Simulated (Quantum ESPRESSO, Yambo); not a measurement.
# What self-consistency adds to GW gaps

Aim: the change of gap from eigenvalue and quasiparticle self-consistency over a set of crystals.

Gaps and energies not marked as measured are computed: Yambo 5.3.0, plane waves, norm-conserving files.

The database entry behind the starting cell differs from later determinations by our own check (c about 1 % long), so it need not match the best structure at ambient conditions.

### 1. Method

Loops that did not settle are left out of this table. Each loop was run until the gap settled to 0.01 to 0.02 eV. evGW0 updates the levels in G alone, evGW those in G and W, QSGW levels and orbitals. Where a scheme ran at other bands or cutoff, its change from its own G0W0 step is added to the G0W0 column.

One of the inputs, for Al2O3 (Corundum):

```
HF_and_locXC
gw0
dyson
ppa
em1d
rim_cut
RandQpts= 1000000
RandGvec= 1 RL
EXXRLvcs= 72 Ry
VXCRLvcs= 288 Ry
Chimod= "HARTREE"
% BndsRnXp
 1 | 82 |
%
NGsBlkXp= 5.5 Ry
% LongDrXp
 1 | 1 | 1 |
%
% GbndRnge
 1 | 82 |
%
DysSolver= "n"
ExtendOut
PPAPntXp= 27.21138 eV
% QPkrange
 1 | 1 | 23 | 26 |
%
```

### 2. The crystals

| crystal | space group | atoms | Å³/atom | start | mesh | bands | screening cutoff (eV) |
| --- | --- | --- | --- | --- | --- | --- | --- |
| Al2O3 (Corundum) | R-3c | 10 | 8.5 | PBE | 4×4×4 | 82 | 74.8 |
| SiC (F-43m) | F-43m | 2 | 10.3 | PBE | 4×4×4 | 50 | 129.3 |
| BP (F-43m) | F-43m | 2 | 11.7 | PBE | 4×4×4 | 101 | 210.9 |
| SiC (Moissanite) | P6_3mc | 12 | 10.4 | PBE | 6×6×1 | 207 | 122.5 |
| PbO (P4/nmm) | P4/nmm | 4 | 19.9 | PBE | 4×4×2 | 145 | 149.7 |
| ZnWO4 (P2/c) | P2/c | 12 | 11.1 | LDA | 4×2×4 | 198 | 95.2 |

### 3. Gaps on the mesh

In eV.

| crystal | start | G0W0 | evGW0 | evGW | measured |
| --- | --- | --- | --- | --- | --- |
| Al2O3 (Corundum) | 6.27 | 8.38 | 8.71 | 9.47 | 8.70 |
| SiC (F-43m) | 1.36 | 1.97 | 2.05 | 2.25 | 2.40 |
| BP (F-43m) | 1.35 | 2.05 | 2.13 | 2.26 | - |
| SiC (Moissanite) | 2.02 | 2.61 | 2.70 | 2.92 | 3.02 |
| PbO (P4/nmm) | 1.14 | 1.21 | 1.26 | 1.47 | - |
| ZnWO4 (P2/c) | 2.93 | 4.75 | 5.04 | 5.71 | - |

Measured values are medians of these reports of the fundamental gap: Al2O3 (Corundum): 8.7 eV (pmc:5906618); SiC (F-43m): 2.39 eV (arxiv:2009.14696), 2.4 eV (pmc:6267454); SiC (Moissanite): 3.03 eV (arxiv:1806.04908), 3.02 eV (arxiv:2009.14696), 3 eV (pmc:5482891).

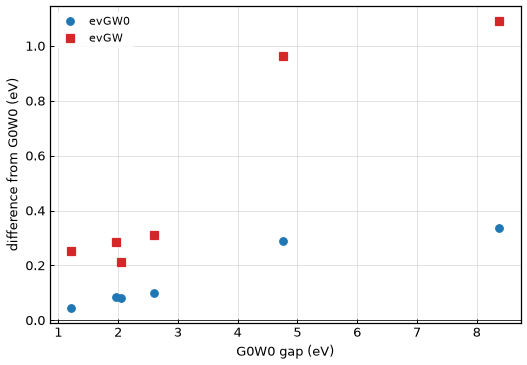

Each treatment against G0W0.

### 4. Differences

| treatment | crystals | mean change from G0W0 (eV) | least | most | mean change (% of the gap) | mean error against experiment (eV) |
| --- | --- | --- | --- | --- | --- | --- |
| evGW0 | 6 | +0.16 | +0.04 | +0.34 | +4 | −0.22 |
| evGW | 6 | +0.52 | +0.21 | +1.09 | +15 | +0.18 |

### 5. Outcome

| Property | Result |
| --- | --- |
| crystals | 6 |
| nearest to G0W0 | evGW0, +0.16 eV on average |
| farthest from G0W0 | evGW, +0.52 eV on average |

**Reading.** Against G0W0 the mean changes are +0.16 eV (evGW0) and +0.52 eV (evGW). Updating W usually weakens the screening, since the gap it sees is wider. Relative to its gap, PbO (P4/nmm) responds most to evGW: +0.25 eV on 1.21 eV. For evGW0 the change grows with the gap (correlation 0.95). For evGW the change grows with the gap (correlation 0.93). On the 3 crystals with measured gaps the mean absolute errors run: evGW0 0.23, evGW 0.34, G0W0 0.39, start 1.49 eV. These gaps are on coarse meshes, off the basis limit and without spin-orbit coupling, so the order is indicative only. Vertex terms are left out. For PbO and ZnWO4: the many-body steps are scalar-relativistic: spin-orbit coupling is not in them. For PbO: where an edge is built on 6p states of lead, bismuth or thallium, scalar-relativistic gaps usually stand too wide, by a few tenths to over one eV. For ZnWO4: a d shell, filled or nearly so, lies near the gap. One-shot GW converges very slowly in bands there, not always from below, and on a semilocal start the gap tends to come out low; starts rich in exact exchange can overshoot instead.

Wall times in the study that this comes from, which may hold more runs than are used here, on shared hosts:

| program | run | level | formula | atoms | k-mesh | cutoff | bands | screening cutoff | frequencies | hardware | runs | wall time |
| --- | --- | --- | --- | --- | --- | --- | --- | --- | --- | --- | --- | --- |
| Quantum ESPRESSO's pw.x | SCF | LDA | ZnWO4 | 12 | 4×4×4 | 72 Ry | – | – | – | 8 MPI ranks of Arm Neoverse V2 | 1 | 74 s |
| Quantum ESPRESSO's pw.x | bands at fixed density | LDA | ZnWO4 | 12 | – | 72 Ry | – | – | – | 8 MPI ranks of Arm Neoverse V2 | 1 | 32 s |
| Quantum ESPRESSO's pw.x | states at fixed density | LDA | ZnWO4 | 12 | 4×2×4 | 72 Ry | 198 | – | – | 8 MPI ranks of Arm Neoverse V2 | 1 | 58 s |
| Quantum ESPRESSO's pw.x | relaxation of atoms | LDA | ZnWO4 | 12 | 4×4×4 | 84 Ry | – | – | – | 8 MPI ranks of Arm Neoverse V2 | 1 | 18 min |
| Quantum ESPRESSO's pw.x | SCF | PBE | PbO | 4 | 6×6×4 | 76 Ry | – | – | – | 8 MPI ranks of Intel Xeon 6975P-C (Granite Rapids) | 1 | 9.2 s |
| Quantum ESPRESSO's pw.x | bands at fixed density | PBE | PbO | 4 | – | 76 Ry | – | – | – | 8 MPI ranks of Intel Xeon 6975P-C (Granite Rapids) | 1 | 4.8 s |
| Quantum ESPRESSO's pw.x | states at fixed density | PBE | PbO | 4 | 4×4×2 | 76 Ry | 145 | – | – | 8 MPI ranks of Intel Xeon 6975P-C (Granite Rapids) | 1 | 7.6 s |
| Quantum ESPRESSO's pw.x | SCF | PBE | SiC | 12 | 6×6×2 | 74 Ry | – | – | – | 16 MPI ranks of Arm Neoverse V2 | 1 | 12 s |
| Quantum ESPRESSO's pw.x | bands at fixed density | PBE | SiC | 12 | – | 74 Ry | – | – | – | 16 MPI ranks of Arm Neoverse V2 | 1 | 14 s |
| Quantum ESPRESSO's pw.x | states at fixed density | PBE | SiC | 12 | 6×6×1 | 74 Ry | 207 | – | – | 16 MPI ranks of Arm Neoverse V2 | 1 | 16 s |
| Quantum ESPRESSO's pw.x | SCF | PBE | BP; SiC | 2 | 8×8×8 | 68 Ry to 74 Ry | – | – | – | 4 MPI ranks of Arm Neoverse V1 | 3 | 2 to 2.2 s each |
| Quantum ESPRESSO's pw.x | bands at fixed density | PBE | BP; SiC | 2 | – | 68 Ry to 74 Ry | – | – | – | 4 MPI ranks of Arm Neoverse V1 | 3 | 1.5 to 1.8 s each |
| Quantum ESPRESSO's pw.x | states at fixed density | PBE | BP; SiC | 2 | 4×4×4 | 68 Ry to 74 Ry | 50 to 101 | – | – | 4 MPI ranks of Arm Neoverse V1 | 3 | 1.4 to 2.7 s each |
| Quantum ESPRESSO's pw.x | SCF | PBE | SiC | 2 | 8×8×8 | 74 Ry | – | – | – | 4 MPI ranks of Arm Neoverse V2 | 1 | 1.8 s |
| Quantum ESPRESSO's pw.x | bands at fixed density | PBE | SiC | 2 | – | 74 Ry | – | – | – | 4 MPI ranks of Arm Neoverse V2 | 1 | 1.3 s |
| Quantum ESPRESSO's pw.x | states at fixed density | PBE | SiC | 2 | 4×4×4 | 74 Ry | 90 | – | – | 4 MPI ranks of Arm Neoverse V2 | 1 | 1.9 s |
| Quantum ESPRESSO's pw.x | SCF | PBE | Al2O3 | 10 | 6×6×6 | 72 Ry to 84 Ry | – | – | – | 8 MPI ranks of Arm Neoverse V2 | 2 | 32 to 35 s each |
| Quantum ESPRESSO's pw.x | bands at fixed density | PBE | Al2O3 | 10 | – | 72 Ry | – | – | – | 8 MPI ranks of Arm Neoverse V2 | 1 | 14 s |
| Quantum ESPRESSO's pw.x | states at fixed density | PBE | Al2O3 | 10 | 4×4×4 | 72 Ry | 82 | – | – | 8 MPI ranks of Arm Neoverse V2 | 1 | 12 s |

Each time is that of one step. Some steps read the files of earlier runs, which need not all be listed here.

[Logs are printed without paths, hosts, clocks, repeated set-up lines and the standing remarks that a program may print on its own settings, such as how far it seeks lower states.]

[Left out beforehand: crystals with runaway screening, known faults of the files or negative or very small gaps, and measured values struck by readers.]

[Hosts, paths, dates, database ids (printed as entryN), source tags and the programs' standing remarks are cut or masked in the printed files.]

[This study's Quantum ESPRESSO runs used version 7.5.]
